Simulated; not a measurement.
**AlNH₃ (quartet): correlated methods under varied settings at distance Al1–H4 along a hydrogen transfer = 1.586 Å**

Aim: run AlNH₃ (quartet) at one geometry under a spread of methods and options, and see what each costs and gives.

Computed with an electronic-structure code, Gaussian basis. Level: the settings change from run to run.

20 further runs of the same task are left out: 9 for a known fault of the program, 11 that didn't finish.

## (1) The geometry

The geometry derives from fragments relaxed apart (PBE0/def2-TZVP) and kept rigid, so it is no stationary point. A hydrogen atom is moved between rigid fragments.

5 atoms, charge 0, spin multiplicity 4.

Atoms are counted from 1 here; the program's logs count them from 0.

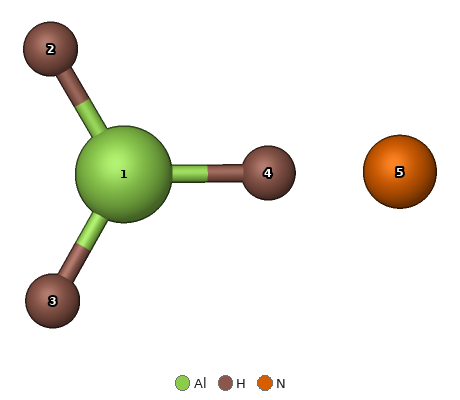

The geometry (aluminium green, hydrogen brown, nitrogen orange); atoms are numbered from 1 in the order of the file.

## (2) HF/cc-pVDZ

Contents of in.yaml:

```yaml
crystal:
  periodic: [false, false, false]
  atoms:
    - {symbol: Al, position_ang: [-0.964606, 0.000000, 0.000000]}
    - {symbol: H, position_ang: [-1.757530, 1.373384, 0.000000]}
    - {symbol: H, position_ang: [-1.757530, -1.373384, 0.000000]}
    - {symbol: H, position_ang: [0.621241, 0.000000, 0.000000]}
    - {symbol: N, position_ang: [2.066394, 0.000000, 0.000000]}
basis:
  gaussian: {orbitals: cc-pVDZ, fitting: {mean_field: def2-universal-jkfit}}
magnetization: {spin_polarized: false, initial_magnetization: 3}
hamiltonian: {xc: hf}
output: {forces: true, orbitals: {seedname: orbitals}}
```

Run with:

```bash
> dft run in.yaml --threads 1 --pin off --events-out ev --progress --plain --max-ram 2393MiB
```

The program printed:

```text
Functional definition: HF
  name "HF"
  cite "Fock, Z. Phys. 61, 126 (1930) doi:10.1007/BF01340294"
  parent pbe
  exchange = exact_x
  correlation = 0
259 factors; integrals over basis functions are off by at most 4.0e-1 eV
mean field evaluation 1: about -8106.4361 eV, gradient 1.0e1 eV
mean field evaluation 2: about -8107.6941 eV, gradient 4.4e0 eV
mean field evaluation 4: about -8108.0460 eV, gradient 1.2e0 eV
mean field evaluation 8: about -8108.0772 eV, gradient 1.4e-5 eV
mean field -8108.07723930 eV, -297.9663426920 hartree, gradient 1.4e-5 eV, S^2 3.750000; 0 other end points of the search recorded, 0 dependent functions left out
the calculation of the forces begins
reference -8108.07723930 eV, -297.9663426920 hartree; 13, 10 occupied and 34, 37 virtual orbitals, 259 factors
Total energy: -8108.07723930 eV, -297.9663426920 hartree
Atom 0 at    -0.964606     0.000000     0.000000 Å, force    -0.865805    -0.000000     0.000000 eV/Å
Atom 1 at    -1.757530     1.373384     0.000000 Å, force    -0.082839     0.043423    -0.000000 eV/Å
Atom 2 at    -1.757530    -1.373384     0.000000 Å, force    -0.082839    -0.043423    -0.000000 eV/Å
Atom 3 at     0.621241     0.000000     0.000000 Å, force    -2.262198     0.000000    -0.000000 eV/Å
Atom 4 at     2.066394     0.000000     0.000000 Å, force     3.293682    -0.000000     0.000000 eV/Å
Dipole moment:    -0.001605     0.000000    -0.000000 e Å
```

It took 0.21 s on 1 thread of Arm Neoverse V1, shared host.

## (3) CCSD(T) on UHF/STO-3G

in.yaml: that of step 2 with these lines changed.

```diff
@@ -9,5 +9,5 @@
 basis:
-  gaussian: {orbitals: cc-pVDZ, fitting: {mean_field: def2-universal-jkfit}}
-magnetization: {spin_polarized: false, initial_magnetization: 3}
-hamiltonian: {xc: hf}
-output: {forces: true, orbitals: {seedname: orbitals}}
+  gaussian: {orbitals: STO-3G, fitting: {mean_field: def2-universal-jkfit}}
+magnetization: {spin_polarized: true, initial_magnetization: 3}
+correlation: {method: ccsd_t, electrons: valence}
+output: {forces: true}
```

The command is unchanged.

The program printed:

```text
Functional definition: HF
  name "HF"
  cite "Fock, Z. Phys. 61, 126 (1930) doi:10.1007/BF01340294"
  parent pbe
  exchange = exact_x
  correlation = 0
259 factors; integrals over basis functions are off by at most 7.0e-3 eV
mean field evaluation 1: about -8008.9792 eV, gradient 1.1e1 eV
mean field evaluation 2: about -8010.3642 eV, gradient 3.9e0 eV
mean field evaluation 4: about -8010.6449 eV, gradient 3.4e-1 eV
mean field evaluation 8: about -8008.9795 eV, gradient 1.1e1 eV
mean field -8010.64811334 eV, -294.3858883530 hartree, gradient 2.7e-6 eV, S^2 3.769825; 0 other end points of the search recorded, 0 dependent functions left out
6 core orbitals not correlated: weight in the atoms' cores, before any rotation towards them, 0.999 or more for the frozen orbitals, at most 0.000 for the correlated occupied ones
reference -8010.64811334 eV, -294.3858883530 hartree; 7, 4 occupied and 4, 7 virtual orbitals, 259 factors
second order -1.00760566 eV of doubles, -0.00000000 eV of singles
cycle   1  -1.33543141 eV  change   -3.3e-1 eV  update   5.1e-2
cycle   2  -1.53838682 eV  change   -2.0e-1 eV  update   2.2e-2
cycle   3  -1.54436001 eV  change   -6.0e-3 eV  update   5.4e-3
cycle   4  -1.54881781 eV  change   -4.5e-3 eV  update   2.4e-3
cycle   5  -1.54992252 eV  change   -1.1e-3 eV  update   1.1e-3
cycle   6  -1.54993127 eV  change   -8.7e-6 eV  update   4.8e-4
cycle   7  -1.55007847 eV  change   -1.5e-4 eV  update   1.3e-4
cycle   8  -1.55010237 eV  change   -2.4e-5 eV  update   5.2e-5
cycle   9  -1.55007858 eV  change    2.4e-5 eV  update   2.2e-5
cycle  10  -1.55008591 eV  change   -7.3e-6 eV  update   8.7e-6
cycle  11  -1.55008731 eV  change   -1.4e-6 eV  update   3.0e-6
perturbative correction -0.01280099 eV, -0.0004704278 hartree
the calculation of the forces begins
Total energy: -8012.21100165 eV, -294.4433234389 hartree
Atom 0 at    -0.964606     0.000000     0.000000 Å, force    -1.326528    -0.000000    -0.000000 eV/Å
Atom 1 at    -1.757530     1.373384     0.000000 Å, force     0.709983    -1.394649     0.000000 eV/Å
Atom 2 at    -1.757530    -1.373384     0.000000 Å, force     0.709983     1.394649    -0.000000 eV/Å
Atom 3 at     0.621241     0.000000     0.000000 Å, force    -3.127366    -0.000000    -0.000000 eV/Å
Atom 4 at     2.066394     0.000000     0.000000 Å, force     3.033927    -0.000000     0.000000 eV/Å
Dipole moment:    -0.019496    -0.000000     0.000000 e Å
```

It took 0.3 s on 1 thread of Arm Neoverse V1, shared host.

From the report: ⟨S²⟩ of the determinant 3.770 (pure quartet: 3.75); correlation -1.5629 eV; T1 0.008; largest double amplitude 0.07.

## (4) CASSCF(3,5)/cc-pVDZ

in.yaml: that of step 3 with these lines changed.

```diff
@@ -9,5 +9,5 @@
 basis:
-  gaussian: {orbitals: STO-3G, fitting: {mean_field: def2-universal-jkfit}}
-magnetization: {spin_polarized: true, initial_magnetization: 3}
-correlation: {method: ccsd_t, electrons: valence}
+  gaussian: {orbitals: cc-pVDZ}
+magnetization: {spin_polarized: false, initial_magnetization: 3}
+correlation: {active_space: {window: {electrons: 3, orbitals: 5}}}
 output: {forces: true}
```

The command is unchanged.

The program printed:

```text
Functional definition: HF
  name "HF"
  cite "Fock, Z. Phys. 61, 126 (1930) doi:10.1007/BF01340294"
  parent pbe
  exchange = exact_x
  correlation = 0
448 factors; integrals over basis functions are off by at most 1.0e-3 eV
mean field evaluation 1: about -8106.4086 eV, gradient 1.0e1 eV
mean field evaluation 2: about -8106.4312 eV, gradient 1.0e1 eV
mean field evaluation 4: about -8107.9210 eV, gradient 3.0e0 eV
mean field evaluation 8: about -8108.0710 eV, gradient 6.0e-1 eV
mean field evaluation 16: about -8108.0772 eV, gradient 3.0e-6 eV
mean field -8108.07716116 eV, -297.9663398207 hartree, gradient 3.0e-6 eV, S^2 3.750000; 0 other end points of the search recorded, 0 dependent functions left out
reference -8108.07716116 eV, -297.9663398207 hartree; 13, 10 occupied and 34, 37 virtual orbitals, 448 factors
state -8108.19099967 eV, -297.9705233086 hartree
the calculation of the forces begins
Total energy: -8108.19099967 eV, -297.9705233086 hartree
Atom 0 at    -0.964606     0.000000     0.000000 Å, force    -0.872441     0.000000    -0.000000 eV/Å
Atom 1 at    -1.757530     1.373384     0.000000 Å, force    -0.082924     0.042588     0.000000 eV/Å
Atom 2 at    -1.757530    -1.373384     0.000000 Å, force    -0.082924    -0.042588     0.000000 eV/Å
Atom 3 at     0.621241     0.000000     0.000000 Å, force    -2.237412     0.000000    -0.000000 eV/Å
Atom 4 at     2.066394     0.000000     0.000000 Å, force     3.275701    -0.000000     0.000000 eV/Å
Dipole moment:     0.000427     0.000000     0.000000 e Å
```

Wall time 1.2 s (1 thread of Arm Neoverse V1, shared host).

From the report: 10 determinants; active occupations 1.00, 1.00, 1.00, 0.00, 0.00.

## (5) MRCISD+Q(5,6)/6-31G

in.yaml: that of step 4 with these lines changed.

```diff
@@ -9,5 +9,5 @@
 basis:
-  gaussian: {orbitals: cc-pVDZ}
+  gaussian: {orbitals: 6-31G}
 magnetization: {spin_polarized: false, initial_magnetization: 3}
-correlation: {active_space: {window: {electrons: 3, orbitals: 5}}}
-output: {forces: true}
+correlation: {method: fic_mrcisd_q, electrons: outside_noble_gas, active_space: {window: {electrons: 5, orbitals: 6}, states: [{multiplicity: 4, weights: [1, 1]}, {multiplicity: 6, weights: [1]}]}}
+accuracy: high
```

The command is unchanged.

The program printed:

```text
Functional definition: HF
  name "HF"
  cite "Fock, Z. Phys. 61, 126 (1930) doi:10.1007/BF01340294"
  parent pbe
  exchange = exact_x
  correlation = 0
640 factors; integrals over basis functions are off by at most 3.7e-9 eV
mean field evaluation 1: about -8105.0930 eV, gradient 9.5e0 eV
mean field evaluation 2: about -8105.1290 eV, gradient 9.6e0 eV
mean field evaluation 4: about -8106.5742 eV, gradient 2.8e0 eV
mean field evaluation 8: about -8106.7277 eV, gradient 4.9e-1 eV
mean field evaluation 16: about -8106.7316 eV, gradient 4.5e-7 eV
mean field -8106.73163948 eV, -297.9168928110 hartree, gradient 1.7e-8 eV, S^2 3.750000; 0 other end points of the search recorded, 0 dependent functions left out
reference -8106.73163948 eV, -297.9168928110 hartree; 13, 10 occupied and 15, 18 virtual orbitals, 640 factors
state -8107.03669018 eV, -297.9281032171 hartree
state -8104.15601922 eV, -297.8222405120 hartree
contracted CI cycle   1: correlation 0.00000000 eV, 0.0000000000 hartree, residual 1.17e1 eV
contracted CI cycle   2: correlation -2.39428732 eV, -0.0879884362 hartree, residual 2.58e0 eV
contracted CI cycle   3: correlation -2.52103833 eV, -0.0926464497 hartree, residual 7.39e-1 eV
contracted CI cycle   4: correlation -2.53212591 eV, -0.0930539109 hartree, residual 2.74e-1 eV
contracted CI cycle   5: correlation -2.53352865 eV, -0.0931054607 hartree, residual 8.99e-2 eV
contracted CI cycle   6: correlation -2.53370241 eV, -0.0931118463 hartree, residual 3.19e-2 eV
contracted CI cycle   7: correlation -2.53372259 eV, -0.0931125879 hartree, residual 1.11e-2 eV
contracted CI cycle   8: correlation -2.53372497 eV, -0.0931126754 hartree, residual 3.21e-3 eV
contracted CI cycle   9: correlation -2.53372518 eV, -0.0931126828 hartree, residual 1.09e-3 eV
contracted CI cycle  10: correlation -2.53372520 eV, -0.0931126836 hartree, residual 3.58e-4 eV
contracted CI cycle  11: correlation -2.53372520 eV, -0.0931126837 hartree, residual 1.05e-4 eV
contracted CI cycle  12: correlation -2.53372520 eV, -0.0931126837 hartree, residual 3.48e-5 eV
contracted CI cycle  13: correlation -2.53372520 eV, -0.0931126837 hartree, residual 1.09e-5 eV
contracted CI cycle  14: correlation -2.53372520 eV, -0.0931126837 hartree, residual 3.41e-6 eV
contracted CI cycle  15: correlation -2.53372520 eV, -0.0931126837 hartree, residual 1.06e-6 eV
state -8107.03669018 eV, -297.9281032171 hartree; corrected -8109.72034636 eV, -298.0267257630 hartree
contracted CI cycle   1: correlation 0.00000000 eV, 0.0000000000 hartree, residual 1.17e1 eV
contracted CI cycle   2: correlation -2.57567153 eV, -0.0946541829 hartree, residual 2.62e0 eV
contracted CI cycle   3: correlation -2.72415385 eV, -0.1001108073 hartree, residual 9.08e-1 eV
contracted CI cycle   4: correlation -2.74230978 eV, -0.1007780258 hartree, residual 3.12e-1 eV
contracted CI cycle   5: correlation -2.74441972 eV, -0.1008555644 hartree, residual 1.09e-1 eV
contracted CI cycle   6: correlation -2.74469825 eV, -0.1008658004 hartree, residual 4.17e-2 eV
contracted CI cycle   7: correlation -2.74474017 eV, -0.1008673410 hartree, residual 1.67e-2 eV
contracted CI cycle   8: correlation -2.74474633 eV, -0.1008675672 hartree, residual 7.05e-3 eV
contracted CI cycle   9: correlation -2.74474741 eV, -0.1008676067 hartree, residual 2.84e-3 eV
contracted CI cycle  10: correlation -2.74474758 eV, -0.1008676130 hartree, residual 9.84e-4 eV
contracted CI cycle  11: correlation -2.74474760 eV, -0.1008676137 hartree, residual 3.24e-4 eV
contracted CI cycle  12: correlation -2.74474760 eV, -0.1008676138 hartree, residual 1.15e-4 eV
contracted CI cycle  13: correlation -2.74474760 eV, -0.1008676138 hartree, residual 4.07e-5 eV
contracted CI cycle  14: correlation -2.74474760 eV, -0.1008676138 hartree, residual 1.41e-5 eV
contracted CI cycle  15: correlation -2.74474760 eV, -0.1008676138 hartree, residual 4.24e-6 eV
contracted CI cycle  16: correlation -2.74474760 eV, -0.1008676138 hartree, residual 1.38e-6 eV
state -8104.15601922 eV, -297.8222405120 hartree; corrected -8107.12185056 eV, -297.9312328036 hartree
state -8101.25248208 eV, -297.7155374904 hartree
contracted CI cycle   1: correlation 0.00000000 eV, 0.0000000000 hartree, residual 1.13e1 eV
contracted CI cycle   2: correlation -2.56289143 eV, -0.0941845228 hartree, residual 2.29e0 eV
contracted CI cycle   3: correlation -2.71458680 eV, -0.0997592247 hartree, residual 1.07e0 eV
contracted CI cycle   4: correlation -2.74707360 eV, -0.1009530929 hartree, residual 4.80e-1 eV
contracted CI cycle   5: correlation -2.75474835 eV, -0.1012351347 hartree, residual 2.40e-1 eV
contracted CI cycle   6: correlation -2.75636704 eV, -0.1012946203 hartree, residual 1.12e-1 eV
contracted CI cycle   7: correlation -2.75666690 eV, -0.1013056401 hartree, residual 4.40e-2 eV
contracted CI cycle   8: correlation -2.75672145 eV, -0.1013076445 hartree, residual 1.91e-2 eV
contracted CI cycle   9: correlation -2.75673133 eV, -0.1013080079 hartree, residual 7.50e-3 eV
contracted CI cycle  10: correlation -2.75673272 eV, -0.1013080589 hartree, residual 3.02e-3 eV
contracted CI cycle  11: correlation -2.75673293 eV, -0.1013080666 hartree, residual 1.06e-3 eV
contracted CI cycle  12: correlation -2.75673296 eV, -0.1013080675 hartree, residual 3.53e-4 eV
contracted CI cycle  13: correlation -2.75673296 eV, -0.1013080676 hartree, residual 1.26e-4 eV
contracted CI cycle  14: correlation -2.75673296 eV, -0.1013080677 hartree, residual 5.44e-5 eV
contracted CI cycle  15: correlation -2.75673296 eV, -0.1013080677 hartree, residual 2.18e-5 eV
contracted CI cycle  16: correlation -2.75673296 eV, -0.1013080677 hartree, residual 8.27e-6 eV
contracted CI cycle  17: correlation -2.75673296 eV, -0.1013080677 hartree, residual 3.27e-6 eV
contracted CI cycle  18: correlation -2.75673296 eV, -0.1013080677 hartree, residual 1.23e-6 eV
contracted CI cycle  19: correlation -2.75673296 eV, -0.1013080677 hartree, residual 4.11e-7 eV
state -8101.25248208 eV, -297.7155374904 hartree; corrected -8104.33550264 eV, -297.8288364062 hartree
state -8106.93628634 eV, -297.9244134441 hartree
state -8102.87081865 eV, -297.7750102622 hartree
contracted CI cycle   1: correlation 0.00000000 eV, 0.0000000000 hartree, residual 1.21e1 eV
contracted CI cycle   2: correlation -2.47251934 eV, -0.0908634099 hartree, residual 2.93e0 eV
contracted CI cycle   3: correlation -2.63755529 eV, -0.0969283689 hartree, residual 9.64e-1 eV
contracted CI cycle   4: correlation -2.65437888 eV, -0.0975466246 hartree, residual 3.84e-1 eV
contracted CI cycle   5: correlation -2.65727099 eV, -0.0976529077 hartree, residual 1.25e-1 eV
contracted CI cycle   6: correlation -2.65765359 eV, -0.0976669681 hartree, residual 5.51e-2 eV
contracted CI cycle   7: correlation -2.65771709 eV, -0.0976693016 hartree, residual 2.19e-2 eV
contracted CI cycle   8: correlation -2.65772754 eV, -0.0976696858 hartree, residual 8.50e-3 eV
contracted CI cycle   9: correlation -2.65772905 eV, -0.0976697412 hartree, residual 3.26e-3 eV
contracted CI cycle  10: correlation -2.65772928 eV, -0.0976697495 hartree, residual 1.21e-3 eV
contracted CI cycle  11: correlation -2.65772931 eV, -0.0976697506 hartree, residual 4.43e-4 eV
contracted CI cycle  12: correlation -2.65772931 eV, -0.0976697507 hartree, residual 1.55e-4 eV
contracted CI cycle  13: correlation -2.65772931 eV, -0.0976697508 hartree, residual 5.51e-5 eV
contracted CI cycle  14: correlation -2.65772931 eV, -0.0976697508 hartree, residual 1.98e-5 eV
contracted CI cycle  15: correlation -2.65772931 eV, -0.0976697508 hartree, residual 6.74e-6 eV
state -8106.93628634 eV, -297.9244134441 hartree; corrected -8109.76215547 eV, -298.0282622194 hartree
contracted CI cycle   1: correlation 0.00000000 eV, 0.0000000000 hartree, residual 1.26e1 eV
contracted CI cycle   2: correlation -3.17551017 eV, -0.1166978461 hartree, residual 3.44e0 eV
contracted CI cycle   3: correlation -3.43724223 eV, -0.1263163221 hartree, residual 1.35e0 eV
contracted CI cycle   4: correlation -3.47208999 eV, -0.1275969535 hartree, residual 5.67e-1 eV
contracted CI cycle   5: correlation -3.47924254 eV, -0.1278598050 hartree, residual 2.30e-1 eV
contracted CI cycle   6: correlation -3.48050636 eV, -0.1279062497 hartree, residual 9.73e-2 eV
contracted CI cycle   7: correlation -3.48073017 eV, -0.1279144746 hartree, residual 3.87e-2 eV
contracted CI cycle   8: correlation -3.48076663 eV, -0.1279158144 hartree, residual 1.60e-2 eV
contracted CI cycle   9: correlation -3.48077194 eV, -0.1279160095 hartree, residual 6.60e-3 eV
contracted CI cycle  10: correlation -3.48077275 eV, -0.1279160391 hartree, residual 2.42e-3 eV
contracted CI cycle  11: correlation -3.48077288 eV, -0.1279160438 hartree, residual 9.91e-4 eV
contracted CI cycle  12: correlation -3.48077290 eV, -0.1279160446 hartree, residual 4.05e-4 eV
contracted CI cycle  13: correlation -3.48077290 eV, -0.1279160447 hartree, residual 1.45e-4 eV
contracted CI cycle  14: correlation -3.48077290 eV, -0.1279160447 hartree, residual 5.20e-5 eV
contracted CI cycle  15: correlation -3.48077290 eV, -0.1279160447 hartree, residual 1.84e-5 eV
contracted CI cycle  16: correlation -3.48077290 eV, -0.1279160447 hartree, residual 7.25e-6 eV
contracted CI cycle  17: correlation -3.48077290 eV, -0.1279160447 hartree, residual 3.04e-6 eV
contracted CI cycle  18: correlation -3.48077290 eV, -0.1279160447 hartree, residual 1.36e-6 eV
state -8102.87081865 eV, -297.7750102622 hartree; corrected -8106.84794124 eV, -297.9211668218 hartree
state -8101.47072636 eV, -297.7235578197 hartree
contracted CI cycle   1: correlation 0.00000000 eV, 0.0000000000 hartree, residual 1.19e1 eV
contracted CI cycle   2: correlation -2.73370498 eV, -0.1004618050 hartree, residual 3.07e0 eV
contracted CI cycle   3: correlation -2.96857648 eV, -0.1090931733 hartree, residual 1.19e0 eV
contracted CI cycle   4: correlation -3.00839647 eV, -0.1105565312 hartree, residual 5.96e-1 eV
contracted CI cycle   5: correlation -3.01958989 eV, -0.1109678816 hartree, residual 3.45e-1 eV
contracted CI cycle   6: correlation -3.02478170 eV, -0.1111586770 hartree, residual 2.21e-1 eV
contracted CI cycle   7: correlation -3.02647423 eV, -0.1112208764 hartree, residual 1.38e-1 eV
contracted CI cycle   8: correlation -3.02694522 eV, -0.1112381850 hartree, residual 6.67e-2 eV
contracted CI cycle   9: correlation -3.02708892 eV, -0.1112434658 hartree, residual 3.31e-2 eV
contracted CI cycle  10: correlation -3.02711911 eV, -0.1112445754 hartree, residual 1.80e-2 eV
contracted CI cycle  11: correlation -3.02712621 eV, -0.1112448365 hartree, residual 7.00e-3 eV
contracted CI cycle  12: correlation -3.02712744 eV, -0.1112448817 hartree, residual 2.69e-3 eV
contracted CI cycle  13: correlation -3.02712763 eV, -0.1112448887 hartree, residual 1.20e-3 eV
contracted CI cycle  14: correlation -3.02712767 eV, -0.1112448900 hartree, residual 5.55e-4 eV
contracted CI cycle  15: correlation -3.02712768 eV, -0.1112448903 hartree, residual 2.31e-4 eV
contracted CI cycle  16: correlation -3.02712768 eV, -0.1112448904 hartree, residual 8.90e-5 eV
contracted CI cycle  17: correlation -3.02712768 eV, -0.1112448904 hartree, residual 3.30e-5 eV
contracted CI cycle  18: correlation -3.02712768 eV, -0.1112448904 hartree, residual 1.23e-5 eV
contracted CI cycle  19: correlation -3.02712768 eV, -0.1112448904 hartree, residual 4.93e-6 eV
contracted CI cycle  20: correlation -3.02712768 eV, -0.1112448904 hartree, residual 2.32e-6 eV
contracted CI cycle  21: correlation -3.02712768 eV, -0.1112448904 hartree, residual 1.46e-6 eV
contracted CI cycle  22: correlation -3.02712768 eV, -0.1112448904 hartree, residual 9.43e-7 eV
contracted CI cycle  23: correlation -3.02712768 eV, -0.1112448904 hartree, residual 4.96e-7 eV
contracted CI cycle  24: correlation -3.02712768 eV, -0.1112448904 hartree, residual 2.17e-7 eV
contracted CI cycle  25: correlation -3.02712768 eV, -0.1112448904 hartree, residual 7.86e-8 eV
state -8101.47072636 eV, -297.7235578197 hartree; corrected -8104.89663609 eV, -297.8494576801 hartree
state -8106.93628634 eV, -297.9244134441 hartree; corrected -8109.76215547 eV, -298.0282622194 hartree
state -8102.87081865 eV, -297.7750102622 hartree; corrected -8106.84794124 eV, -297.9211668218 hartree
state -8101.47072636 eV, -297.7235578197 hartree; corrected -8104.89663609 eV, -297.8494576801 hartree
WARN: the results are in doubt because another end's mean lies 0.389 eV lower, and its corrected mean 0.110 eV higher
Total energy: -8107.16891094 eV, -297.9329622404 hartree
In doubt: another end's mean lies 0.389 eV lower, and its corrected mean 0.110 eV higher
```

Run time: 4.4 s. Hardware: 1 thread of Arm Neoverse V1, shared host.

From the report: 46 determinants; active occupations (of the averaged states) 1.53, 1.00, 1.00, 0.78, 0.67, 0.02. Mind the lines of doubt at the end of the log.

## (6) All runs side by side

Where basis and cores are those of an earlier UCCSDT(Q)/cc-pVDZ run (-8113.8614 eV), and the state is the same kind, the miss against it is given. † marks a result that the program doubts.

```csv
level,correlated,functions,energy (eV),from UCCSDT(Q) (meV),time
HF/cc-pVDZ,,47,-8108.0772,5784.2,0.21 s
CCSD(T) on UHF/STO-3G,valence,17,-8012.2110,,0.3 s
"CASSCF(3,5)/cc-pVDZ",,47,-8108.1910,5670.4,1.2 s
"MRCISD+Q(5,6)/6-31G (mean of several states) †",outside noble gas,28,-8107.1689,,4.4 s
```

## (7) What came out

| quantity | value |
| --- | --- |
| runs | 4 |
| quickest | HF/cc-pVDZ, 0.21 s |
| slowest | MRCISD+Q(5,6)/6-31G (mean of several states) †, 4.4 s |

What this shows: Total energies in different bases, with other cores or another treatment of relativity can't be set against each other. MRCISD+Q(5,6)/6-31G (mean of several states) † took 21 times as long as HF/cc-pVDZ; the jobs differ in more than the method. Hartree-Fock, CASSCF and CASCI lack dynamic correlation by design.
